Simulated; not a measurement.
WO₃: dielectric-response calculation

The run: dielectric-response calculation of WO₃ (12 atoms in the cell). Method and program: DFT PBE, scalar-relativistic, plane waves, PAW, no spin polarisation.

The structure derives from an entry of the Crystallography Open Database.

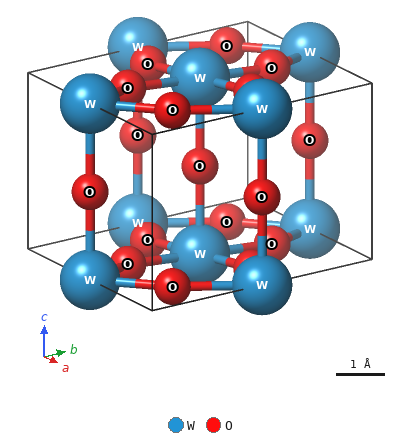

*The input geometry (ball-and-stick view of the cell of the calculation, seen slightly off an axis).*

Near neighbours in the crystal (not all of them lie inside the picture): W has 6 O at 1.90 to 1.91 Å; O has 2 W at 1.90 to 1.91 Å.

Input:
```yaml
crystal:
  lattice:
    - [7.3875625377, 0.0, 0.0]
    - [-3.6937812688, 6.3978168297, 0.0]
    - [0.0, 0.0, 3.8050346205]
  atoms:
    - { symbol: W, position: [0.5, 0.0, 0.0] }
    - { symbol: W, position: [0.5, 0.5, 0.0] }
    - { symbol: W, position: [0.0, 0.5, 0.0] }
    - { symbol: O, position: [0.5, 0.0, 0.5] }
    - { symbol: O, position: [0.5, 0.5, 0.5] }
    - { symbol: O, position: [0.0, 0.5, 0.5] }
    - { symbol: O, position: [0.2133339729, 0.4266679458, 0.0] }
    - { symbol: O, position: [0.7866660271, 0.2133339729, 0.0] }
    - { symbol: O, position: [0.5733320542, 0.7866660271, 0.0] }
    - { symbol: O, position: [0.7866660271, 0.5733320542, 0.0] }
    - { symbol: O, position: [0.2133339729, 0.7866660271, 0.0] }
    - { symbol: O, position: [0.4266679458, 0.2133339729, 0.0] }
basis:
  ecutwfc: 420
  ecutrho_ratio: 4
kpoints:
  mp_grid: { grid: [4, 4, 6] }
hamiltonian:
  xc: pbe
scf:
  occupations: { method: fixed }
output:
  forces: true
  stress: false
  eigenvalues: true
dielectric:
  field_mesh: kpoints
```

Hardware: 4 threads of AMD EPYC (Zen 3), 189 GiB of memory available, shared host.

Command:
```bash
dft run input.yaml --threads 4 --pin off --max-ram 10240MiB --backend cpu --events-out ev --progress --plain --runs-dir out
```

Log:
```
Engine: dft, x86_64-unknown-linux-gnu
Pseudopotentials: kind: paw
Pseudopotential: W, paw, valence charge 14, recommended cutoff 420 eV (normal), W.paw
Pseudopotential: O, paw, valence charge 6, recommended cutoff 420 eV (normal), O.paw
Functional definition: PBE
  parameter kappa = 0.804
  parameter beta = 0.06672455060314922
  exchange = pbe_x(kappa = kappa, mu = beta*pi^2/3)
  correlation = pbe_c(beta = beta)
Crystal: 12 atoms, lattice volume = 179.842 Å³
Basis set: ecut = 420 eV, 3517 PW (Γ), exchange–correlation on 100×100×54 points (8 copies of the dense FFT grid, shifted against one another)
Bands: 60, of which v1, the nominal top of the filled ones, is band 48 counted from 1 (47 counted from 0)
Symmetry: 24 space group operations
k-points: 34 of 96 (irreducible under 2 space group operations, time reversal used)
Non-local potential: W, projectors of the file, l = 0: 3, l = 1: 2, l = 2: 2, l = 3: 1
Non-local potential: O, projectors of the file, l = 0: 2, l = 1: 2, l = 2: 1
PAW form: soft (Blöchl's): semilocal exchange-correlation on the pseudo side does not see the compensation charge
PAW one-centre angular grid: W, 590 points (default); XC on 64 Gauss nodes
PAW one-centre angular grid: O, 110 points (default); XC on 64 Gauss nodes
Initial density: superposition of atomic densities (neutral atoms: chi_scale 0, normalization atom), corrected by the library's trained network
Initial wavefunctions: pseudopotential atomic-orbital guess
Functional: x = pbe(κ = 0.804, μ = 0.2195149727645171), c = pbe(β = 0.06672455060314922)
SCF iter   1: F=—  HF=-36264.721131 eV  |F-HF|=—  |Δ(HF+E_count)|=         —  Δρ=2.90e-3  dr2=4.32e-3  ethr=1.77e-3  ⟨swp⟩=4.6  Hψ=7161  notcnv=0  defer=310
preconditioner: auto → Resta (q_TF=auto, 2.457 Å⁻¹)  ε∞=5.3  [insulator: Δε(μ)=0.680 eV  Ē_g=11.281 eV  n_scr=44 (ndim 8)  ℏωp=23.5 eV  f_vac=0.261  ε∞_Penn≈5.3  vacuum switching on, ρ_ref=9.2e-3 e/Å³]
SCF iter   2: F=—  HF=-36264.721516 eV  |F-HF|=—  |Δ(HF+E_count)|=   3.85e-4  Δρ=1.59e-3  dr2=1.31e-3  ethr=4.50e-6  ⟨swp⟩=2.3  Hψ=4044  notcnv=0  defer=336
SCF iter   3: F=—  HF=-36264.722307 eV  |F-HF|=—  |Δ(HF+E_count)|=   7.91e-4  Δρ=8.39e-4  dr2=1.11e-3  ethr=1.36e-6  ⟨swp⟩=2.0  Hψ=3228  notcnv=0  defer=336
SCF iter   4: F=—  HF=-36264.722126 eV  |F-HF|=—  |Δ(HF+E_count)|=   1.82e-4  Δρ=1.38e-4  dr2=1.99e-5  ethr=1.16e-6  ⟨swp⟩=2.0  Hψ=2829  notcnv=0  defer=223
SCF iter   5: F=—  HF=-36264.722137 eV  |F-HF|=—  |Δ(HF+E_count)|=   1.12e-5  Δρ=4.07e-5  dr2=4.54e-6  ethr=2.07e-8  ⟨swp⟩=2.0  Hψ=3148  notcnv=0  defer=108
SCF iter   6: F=—  HF=-36264.722140 eV  |F-HF|=—  |Δ(HF+E_count)|=   3.07e-6  Δρ=2.05e-5  dr2=9.22e-7  ethr=4.73e-9  ⟨swp⟩=2.0  Hψ=2841  notcnv=0  defer=103
SCF iter   7: F=—  HF=-36264.722140 eV  |F-HF|=—  |Δ(HF+E_count)|=   2.94e-8  Δρ=2.16e-5  dr2=5.05e-7  ethr=9.60e-10  ⟨swp⟩=2.0  Hψ=3056  notcnv=0  defer=103
SCF iter   8: F=—  HF=-36264.722140 eV  |F-HF|=—  |Δ(HF+E_count)|=   1.36e-7  Δρ=2.95e-6  dr2=1.22e-8  ethr=5.26e-10  ⟨swp⟩=2.0  Hψ=3083  notcnv=0  defer=103
SCF iter   9: F=—  HF=-36264.722140 eV  |F-HF|=—  |Δ(HF+E_count)|=  3.64e-11  Δρ=6.62e-7  dr2=3.90e-10  ethr=1.27e-11  ⟨swp⟩=2.0  Hψ=3162  notcnv=0  defer=103
SCF iter  10: F=-36264.722140 eV  HF=-36264.722140 eV  |F-HF|=7.28e-12  |Δ(HF+E_count)|=  7.28e-12  Δρ=7.17e-8  dr2=1.13e-11  ethr=1.00e-12  ⟨swp⟩=13.6  Hψ=9622  notcnv=0
SCF 1 converged in 10 iterations: F = -36264.722140 eV  dr2 = 1.13e-11
  greatest PAW one-centre occupation: 1.000 electrons in one spin orbital (limit 2), on the W atom at site 2 (counted from 0), in its partial waves of l = 0
```

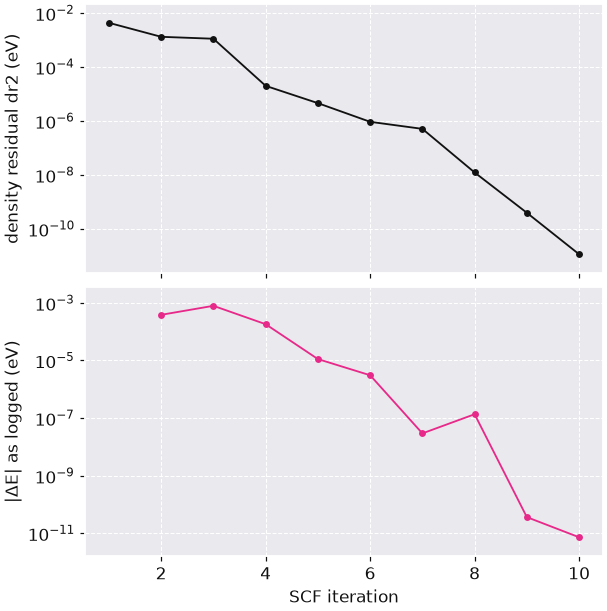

*Convergence of the self-consistent field: density residual dr2 and size of the energy change against the SCF iteration.*

The residual falls at every step.

```
NSCF: frozen V_eff on 2 k-points
DFPT response loops at Γ: preconditioner auto → none (the input reference at scf.mixing.eps_inf says where Resta's filter doesn't serve); β = 0.50; Broyden in place of MSR1
WARN: field response: the 4×4×6 k-mesh looks too coarse for the field response at k = (0.0000, 0.0000, 0.0000), direct gap 1.688 eV: take ε∞, Z* and everything formed from them as unconverged in the mesh. The response there varies over an interband length of 2.33 Å as this mesh's differences read it, which a coarse mesh reads short; the mesh's real-space period, 22.8 Å, is under 14 times that, 32.7 Å: field_mesh: auto, beside no phonons.dynamical_quadrupoles, solves it inside a basis that this mesh spans and, under method: fd, where it gets none, on a denser mesh; else type a denser kpoints.mp_grid, and compare
SCF converged after 10 iterations
Free energy (F): -36264.722140 eV
Harris-Foulkes:  -36264.722140 eV  (|F-HF|=7.28e-12)
Internal energy: -36264.722140 eV  (E = F + TS)
E sigma→0 (E₀):  -36264.722140 eV
Fermi energy:    4.929647 eV
--- Per-component energies (eV) ---
  E_band       = -1158.589147
  E_kinetic    = 2912.072734
  E_local      = -10155.692667  (includes V_loc(G=0)·N_el)
  E_nonlocal   = 422.756076
  E_hartree    = 3952.539971
  E_xc         = -1456.383767
  E_vxc        = -1551.692282  (∫ρ·V_xc dr)
  E_paw        = -27106.477857  (= ΣΔE_a)
  E_vpaw       = -691.134918  (= ΣTr[D̂ρ^β])
  E_aug_tail   = 0.022054  (compensation charges beyond the density's cutoff)
  E_ewald      = -4833.558683
  E_smearing   = -0.000000  (= −TS)
  E_closure    = -0.000000  (closes the sum)
  Σ components = -36264.722140   (vs F -36264.722140, Δ=0.00e0)
--- Forces (eV/Å), atoms counted from 1 ---
  atom   1  W     -0.00000000     0.00000000    -0.00000000
  atom   2  W      0.00000000     0.00000000    -0.00000000
  atom   3  W      0.00000000     0.00000000     0.00000000
  atom   4  O      0.00000000    -0.00000000    -0.00000000
  atom   5  O      0.00000000    -0.00000000    -0.00000000
  atom   6  O      0.00000000    -0.00000000     0.00000000
  atom   7  O     -0.00000000    -0.00067110     0.00000000
  atom   8  O      0.00058119    -0.00033555     0.00000000
  atom   9  O      0.00058119     0.00033555    -0.00000000
  atom  10  O      0.00000000     0.00067110    -0.00000000
  atom  11  O     -0.00058119     0.00033555    -0.00000000
  atom  12  O     -0.00058119    -0.00033555     0.00000000
  max |Σ_I F_I| component: 5.42e-19 eV/Å
--- Band table (eV; the first three rows and the last of 34) ---
  k-point 0: bands = ["-69.7985", "-69.7972", "-69.7972", "-34.0971", "-34.0914", "-34.0914", "-34.0241", "-34.0179", "-34.0110", "-34.0110", "-33.9805", "-33.9805", "-13.5425", "-13.0740", "-13.0740", "-12.7245", "-12.7006", "-12.7006", "-11.5516", "-11.4409", "-11.4409", "-1.9876", "-1.8090", "-1.8090", "-0.5846", "1.2624", "1.5032", "1.5032", "1.8471", "2.0178", "2.1221", "2.1439", "2.1439", "2.5103", "2.5103", "2.5554", "2.5554", "3.0647", "3.0647", "3.3707", "3.7448", "3.7448", "3.8375", "3.8375", "3.8488", "3.9144", "3.9214", "3.9214", "5.6091", "5.7093", "5.7093", "7.4207", "7.4207", "8.9981", "9.0307", "9.0307", "9.4139", "11.1271", "11.1485", "11.1485"]
  k-point 1: bands = ["-69.7985", "-69.7972", "-69.7972", "-34.0960", "-34.0904", "-34.0904", "-34.0366", "-34.0295", "-34.0295", "-34.0231", "-33.9796", "-33.9796", "-13.4303", "-12.9242", "-12.9242", "-12.5219", "-12.5219", "-12.5106", "-11.5424", "-11.4324", "-11.4324", "-1.9843", "-1.8075", "-1.8075", "-0.5629", "0.4382", "0.7450", "0.7450", "0.9385", "1.2614", "1.2614", "1.9368", "2.0735", "2.0735", "2.4961", "2.5742", "2.5742", "3.1112", "3.1457", "3.1457", "3.2167", "3.5839", "3.5839", "3.7867", "3.7867", "3.8855", "3.8855", "3.8883", "6.7522", "6.8243", "6.8243", "7.4322", "7.4322", "9.2336", "9.2658", "9.2658", "9.6240", "11.7730", "11.7817", "11.7817"]
  k-point 2: bands = ["-69.7984", "-69.7971", "-69.7971", "-34.0940", "-34.0884", "-34.0884", "-34.0737", "-34.0664", "-34.0664", "-34.0212", "-33.9777", "-33.9777", "-13.3032", "-12.8412", "-12.8412", "-11.8880", "-11.8471", "-11.8471", "-11.5236", "-11.4152", "-11.4152", "-1.9775", "-1.8338", "-1.8338", "-1.0709", "-0.9077", "-0.9077", "-0.5147", "-0.4091", "-0.0860", "-0.0860", "1.6226", "1.7297", "1.7297", "2.5620", "2.5950", "2.5950", "2.6354", "2.6520", "2.6520", "2.6783", "3.3539", "3.3539", "3.8197", "3.8197", "4.6365", "4.6774", "4.6774", "7.4500", "7.4500", "8.3456", "8.3981", "8.3981", "9.7363", "9.9242", "9.9496", "9.9496", "12.0750", "12.0750", "12.7399"]
  k-point 33: bands = ["-69.7980", "-69.7976", "-69.7972", "-34.0807", "-34.0772", "-34.0490", "-34.0472", "-34.0343", "-34.0319", "-34.0296", "-34.0153", "-33.9910", "-13.1357", "-12.8990", "-12.6671", "-12.5029", "-12.4742", "-12.2265", "-12.2139", "-11.7213", "-11.7092", "-1.3871", "-1.2561", "-0.0865", "0.0829", "0.1618", "0.5932", "0.8004", "0.8921", "0.8962", "1.0835", "1.2674", "1.4276", "1.5597", "1.6351", "1.6570", "2.1432", "2.3980", "2.4102", "3.4681", "3.6587", "3.7876", "3.7910", "3.8693", "3.8924", "3.9370", "4.0847", "4.2680", "7.0780", "7.1811", "7.5221", "7.9859", "7.9996", "8.4976", "8.8517", "8.9089", "9.2289", "12.3757", "12.4033", "12.8965"]
--- Dielectric response (ions clamped): 2 representative field directions + reference, on 34 of 96 k-points (Σ response iterations 17) ---
  k mesh reduced under 2 symmetry operations, with k and −k counted as one. Each operation leaves every solved perturbation unchanged. A smaller set is not considered because the run solves the response to a homogeneous field
  ε∞ (high-frequency dielectric tensor):
        7.193684    -0.000000     0.000000
       -0.000000     7.193684     0.000000
        0.000000     0.000000     7.935617
  Born effective charges Z* (e; rows j = field, columns β = displacement):
    site 0:
         8.66863    0.00000    0.00000
         0.00000   14.79137    0.00000
        -0.00000   -0.00000   13.19376
    site 1:
        13.26068   -2.65123    0.00000
        -2.65123   10.19931    0.00000
         0.00000   -0.00000   13.19376
    site 2:
        13.26068    2.65123    0.00000
         2.65123   10.19931    0.00000
         0.00000    0.00000   13.19376
    site 3:
        -1.25849   -0.00000   -0.00000
        -0.00000   -2.06585   -0.00000
        -0.00000   -0.00000   -9.70074
    site 4:
        -1.86401    0.34960   -0.00000
         0.34960   -1.46033   -0.00000
         0.00000   -0.00000   -9.70074
    site 5:
        -1.86401   -0.34960   -0.00000
        -0.34960   -1.46033   -0.00000
         0.00000    0.00000   -9.70074
    site 6:
        -8.76909    0.00000    0.00000
         0.00000   -1.29874    0.00000
         0.00000   -0.00000   -1.74651
    site 7:
        -3.16633   -3.23476    0.00000
        -3.23476   -6.90150   -0.00000
        -0.00000    0.00000   -1.74651
    site 8:
        -3.16633    3.23476    0.00000
         3.23476   -6.90150    0.00000
        -0.00000   -0.00000   -1.74651
    site 9:
        -8.76909    0.00000    0.00000
         0.00000   -1.29874   -0.00000
         0.00000   -0.00000   -1.74651
    site 10:
        -3.16633   -3.23476   -0.00000
        -3.23476   -6.90150    0.00000
        -0.00000    0.00000   -1.74651
    site 11:
        -3.16633    3.23476   -0.00000
         3.23476   -6.90150   -0.00000
        -0.00000   -0.00000   -1.74651
  Z* charge neutrality: 3.915e-5 e pre-enforcement
  k-mesh period / interband length: 22.8 Å / 2.33 Å = 9.78 at k = (0.0000, 0.0000, 0.0000), direct gap 1.688 eV — UNDER 14: by this measure the k-mesh is too coarse for the response
```

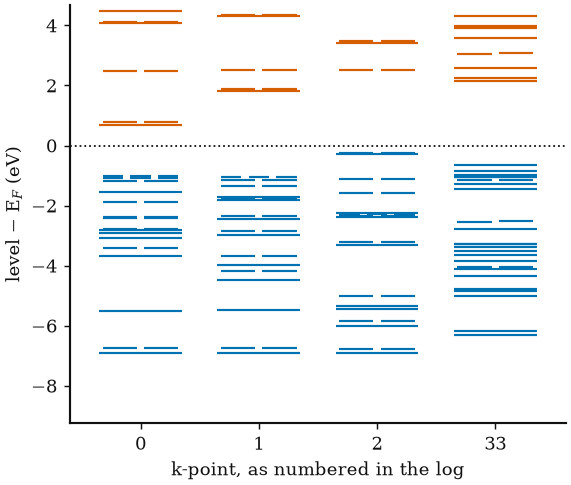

*Kohn–Sham levels near the Fermi level (dotted) at the few k-points that the log prints; levels within 0.02 eV of each other stand side by side.*

Among these points the highest filled and lowest empty levels are 0.93 eV apart; the gap on the full mesh, 0.68 eV, has an edge at a point that isn't printed.

Summary:

- outcome: converged
- space group (tolerance 0.01 Å): P6/mmm (191)
- electrons treated: 96
- free energy: −36264.7221 eV
- Fermi energy: 4.930 eV
- gap on the k-point mesh: 0.68 eV
- largest force (length of the vector): 0.001 eV/Å
- ε∞ (xx, yy, zz): 7.19, 7.19, 7.94
- Born charges (mean of the diagonal): all 3 W atoms (12.22 e); O4, O5, O6 (−4.34 e); O7, O8, O9, O10, O11, O12 (−3.94 e)
- wall time: 2.7 min (CPU time 8.3 min)
- peak memory: 1.6 GiB

Notes:

Warnings of the run: the k-point mesh is coarse for the field response. Spin–orbit coupling is left out, which matters for W.
